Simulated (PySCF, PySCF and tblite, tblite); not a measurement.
# C5H11NO: conformers and averaged spectra, part 4 of 4

PySCF and tblite. Atoms count from 0. Earlier steps stand in the parts before.

## Step 20: Averages: properties at WP04/pcSseg-1 in chloroform

What the job is given:

```
{"job": {"study": "conf", "smiles": "CCCNC(C)=O", "search": {"seed": 9462, "n_embed": 150, "ff_keep": 22, "window": 3.0, "nmax": 8, "temps": [200, 250, 298.15, 350, 400], "t_ref": 298.15, "order": 0.002, "geom": true}, "level": {"nmr": {"xc": "WP04", "basis": "pcSseg-1", "solvent": "chloroform"}, "sp": {"xc": "PBE0", "basis": "def2-TZVP", "solvent": "chloroform"}, "j": {"xc": "B3LYP", "basis": {"default": "pcSseg-1", "H": "pcJ-1"}, "nuclei": ["H", "F", "P", "Si", "B"], "top": 4}}, "kind": "conf"}, "charge": 0, "multiplicity": 1}
C     -1.772553     0.796875     0.582829
C     -1.739816    -0.704869     0.351944
C     -0.665828    -1.146526    -0.637505
N      0.674134    -0.796245    -0.233910
C      1.378518     0.205380    -0.832077
C      2.765135     0.438709    -0.273572
O      0.943559     0.851203    -1.765761
H     -1.924944     1.341805    -0.361262
H     -0.823054     1.153312     1.011618
H     -2.578465     1.078940     1.276838
H     -1.591783    -1.231055     1.312699
H     -2.714264    -1.052281    -0.031542
H     -0.727578    -2.235842    -0.801171
H     -0.822460    -0.655486    -1.609589
H      1.080760    -1.266558     0.562793
H      2.933108    -0.028538     0.708027
H      3.505338     0.041856    -0.985778
H      2.931813     1.521752    -0.196590
```

The log of the run:

```text
conformer  sym    E(xTB)   E(DFT)   G(298.15 K)  weight  dipole/D
    1     C1      0.075    0.000    0.000   0.3301    4.648
    2     C1      0.140    0.349    0.269   0.2098    4.657
    3     C1      0.428    0.364    0.313   0.1945    4.594
    4     C1      0.000    0.210    0.129   0.2656    4.687

mean shielding (ppm) by class
class atoms           200 K      250 K   298.15 K      350 K      400 K
  0 C  0            158.222    158.212    158.206    158.202    158.199
  1 C  1            143.956    143.996    144.024    144.046    144.063
  2 C  2            129.251    129.166    129.112     129.07     129.04
  3 N  3            110.907    111.067    111.174     111.26    111.323
  4 C  4             -1.105     -1.111     -1.116     -1.121     -1.124
  5 C  5            147.059    147.064    147.067     147.07    147.072
  6 O  6            -55.803    -56.521    -56.988    -57.348    -57.606
  7 H  7,8,9         30.641     30.641     30.641     30.642     30.642
  8 H  10,11         30.272     30.271      30.27      30.27     30.269
  9 H  12,13         28.478     28.486      28.49     28.494     28.497
 10 H  14            26.427     26.419     26.413     26.409     26.406
 11 H  15,16,17      29.655     29.654     29.653     29.653     29.652
```

Run time: 5.5 min. Hardware: 1 thread of Arm Neoverse V1, shared host. This counts the runs that the step sums up.

The search (ETKDG and KDG, MMFF94s, GFN2-xTB) embedded 150 structures, kept 5 distinct ones after the force field and 3 after xTB; 4 were carried on (window 3.0 kcal/mol at the search's own energies). Energies: PBE0/def2-TZVP in chloroform with D3(BJ).

Conformer by conformer (298 K):

```
no.  group  mirror pair  ΔE xTB  ΔE DFT    ΔG  weight (%)  μ (D)  C0–C1–C2–N3 (°)  C1–C2–N3–C4 (°)  C2–N3–C4–O6 (°)     A, B, C (GHz)
  1     C1          yes    0.07    0.00  0.00        33.0   4.65               60             -107               -2  4.65, 1.52, 1.45
  2     C1          yes    0.14    0.35  0.27        21.0   4.66              180              -87               -4  6.70, 1.23, 1.14
  3     C1          yes    0.43    0.36  0.31        19.4   4.59              -61              -84               -1  4.93, 1.46, 1.34
  4     C1          yes    0.00    0.21  0.13        26.6   4.69             -180             -106               -2  6.98, 1.17, 1.09
```

Energies in kcal/mol. ΔG holds xTB vibrations and rotation, symmetry numbers and mirror pairs.

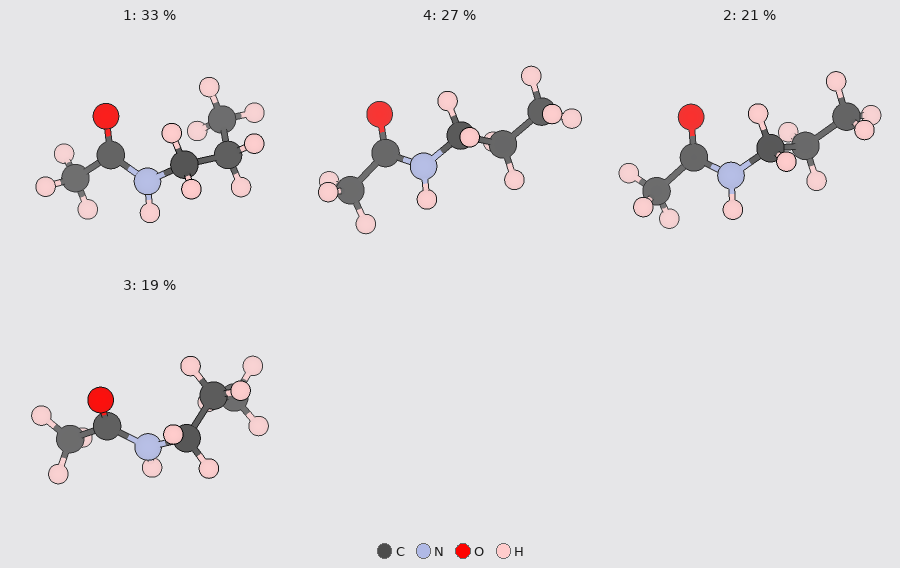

The conformers with their weights.

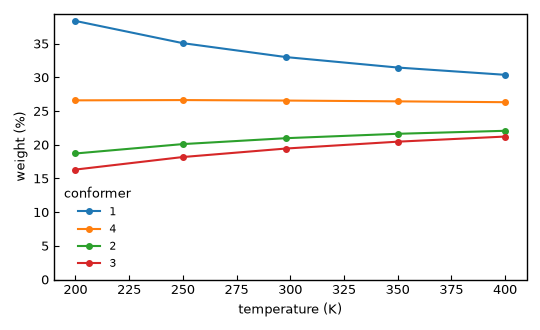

Weights against temperature.

How the weights hang on the way they are made:

```
                                  scheme    1   4   2   3  mean μ (D)
                         DFT free energy   33  27  21  19        4.65
            DFT energy, symmetry counted   36  25  20  19        4.65
                        DFT energy alone   36  25  20  19        4.65
            xTB energy, symmetry counted   28  32  25  15        4.65
                         xTB free energy   25  33  26  15        4.66
                   lowest conformer only  100   0   0   0        4.65
                           equal weights   25  25  25  25        4.65
conformers found from three starts alone   61   0  39   0        4.65
```

Shifts against references run at the same level ($^{17}$O H2O 324.9, $^{1}$H TMS 31.55, $^{13}$C TMS 173.1, $^{15}$N NH3 249.6 ppm of shielding), by class of atoms, at 298 K:

```
        atoms                                  environment  no. 1  no. 4  no. 2  average  measured
           C4                        amide carbonyl carbon  174.5  173.3  174.6    174.2         –
           C2                          sp3 CH2 bonded to N   42.6   43.8   45.4     44.0      40.7
           C1                                      sp3 CH2   29.3   30.1   29.1     29.1      22.5
           C5                methyl carbon α to a carbonyl   26.1   26.1   26.0     26.0         –
           C0                                methyl carbon   14.6   15.2   15.1     14.9      11.1
          H14           hydrogen on an amide-type nitrogen   5.02   5.09   5.18     5.13         –
     H12, H13           hydrogen on an sp3 CH2 bonded to N   3.19   3.04   2.92     3.06      3.18
H15, H16, H17  hydrogen on a methyl carbon α to a carbonyl   1.88   1.87   1.91     1.89         –
     H10, H11                       hydrogen on an sp3 CH2   1.28   1.24   1.27     1.28      1.55
   H7, H8, H9                  hydrogen on a methyl carbon   0.90   0.93   0.90     0.91      0.96
           N3                          amide-type nitrogen  140.1  140.8  137.9    138.5         –
           O6                   amide-type carbonyl oxygen  371.4  377.7  392.0    381.9         –
```

Measured: solution, not stated per compound (mostly CDCl3 or CCl4); Pretsch, Buehlmann, Badertscher, Structure Determination of Organic Compounds, 4th ed. (2009).

Couplings (Hz, B3LYP/pcSseg-1+pcJ-1; one pair named for each class, the eight largest averages at most for each number of bonds), from conformers that hold 100 % of the weight:

```
   pair  bonds  no. 1  no. 4  no. 2  average
H12–H13      2  -15.8  -15.5  -15.4    -15.6
H15–H16      2  -15.3  -15.3  -15.4    -15.4
H10–H11      2  -15.6  -14.1  -14.0    -14.9
  H7–H8      2  -14.3  -14.3  -14.3    -14.3
H10–H12      3    3.8   14.2   13.9      8.6
 H7–H10      3    8.2    8.2    8.2      8.2
H12–H14      3    7.8    7.7    7.8      7.7
H10–H13      3    8.9    5.0    5.0      7.0
```

Effective distances for nuclear Overhauser effects, ⟨r⁻⁶⟩^(−1/6) as a mean over all pairs of two classes, so longer than the nearest pair where a class holds remote atoms (Å): H12···H14 2.60; H10···H12 2.61; H7···H10 2.64; H14···H15 2.67; H10···H14 3.06; H7···H12 3.07; H7···H14 3.63.

## Step 21: What came out

What follows sums up all 4 parts.

```
                                              quantity                                                value
                                            conformers  4; the first in weight is no. 1 (C1), 33 % at 298 K
                               root-mean-square dipole                                               4.65 D
averaged $^{13}$C shifts (WP04/pcSseg-1 in chloroform)                    174.2, 44.0, 29.1, 26.0, 14.9 ppm
 averaged $^{1}$H shifts (WP04/pcSseg-1 in chloroform)                     5.13, 3.06, 1.89, 1.28, 0.91 ppm
```

What this shows: Conformer 1 leads with 33 % at 298 K, and its share goes from 38 % at 200 K to 30 % at 400 K. xTB puts no. 4 lowest, DFT no. 1. Among conformers over 5 %, H14 differs by 0.33 ppm, while the average moves by 0.02 ppm from 200 to 400 K. Against 3 measured $^{13}$C shifts the average misses by 4.6 ppm, the leading conformer alone by 4.1 ppm. Against 3 measured $^{1}$H shifts the average misses by 0.15 ppm, the leading conformer alone by 0.11 ppm. Vibration is missing from the shifts, so part of that gap is not the functional's. Among vicinal couplings, H10–H12 differs most between the conformers listed (3.8 for no. 1, 14.2 for no. 4, 13.9 for no. 2; average 8.6 Hz). Where an open-chain amide-type bond turns slowly on the NMR time scale, such averages don't hold. Protons on O, N, S or Se exchange and bind to solvent, so their values hold for the lone molecule only.
